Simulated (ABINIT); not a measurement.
# Bands of ZnSe along high-symmetry lines

Stilleite (ZnSe) (space group F4̄3m, No. 216); a = 5.668 Å. The plot shows bands computed with PBE in ABINIT (a plane-wave cutoff of 1306 eV). Dots are the computed points. Zero is the top of the valence band.

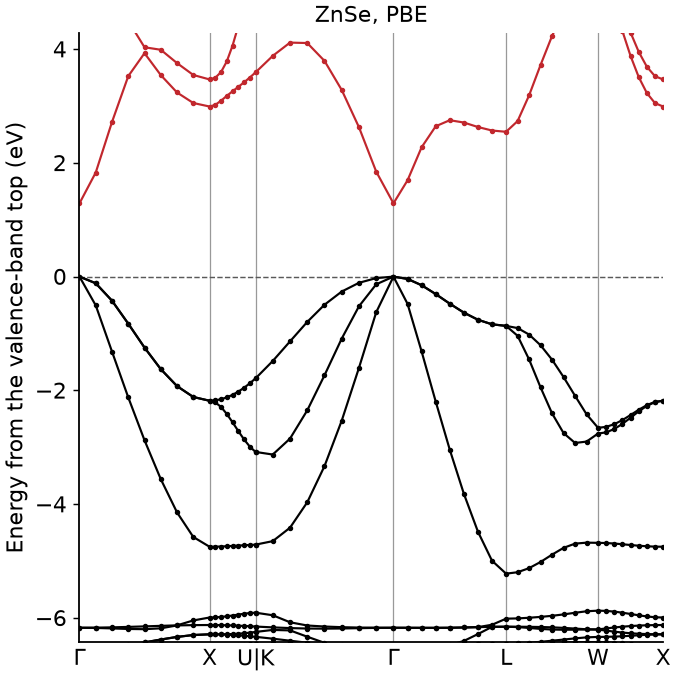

Both band edges lie at Γ on this path. The gap is 1.29 eV and direct on this path, to within 0.01 eV. The top valence bands (3 of them) reach down to −5.2 eV. PBE as a rule gives too small a gap, so the measured one is probably larger. Spin–orbit coupling isn't included.

Wall times in the study that this comes from, which may hold more runs than are used here (ABINIT, PBE, ZnSe, 2 atoms, cutoff 48 Ha), all on 4 MPI ranks of Arm Neoverse V1, shared host:

| run | k-mesh | wall time |
| --- | --- | --- |
| SCF | 6×6×6 | 28 s |
| bands | – | 28 s |

Each time is that of one step. Some steps read the files of earlier runs, which need not all be listed here.
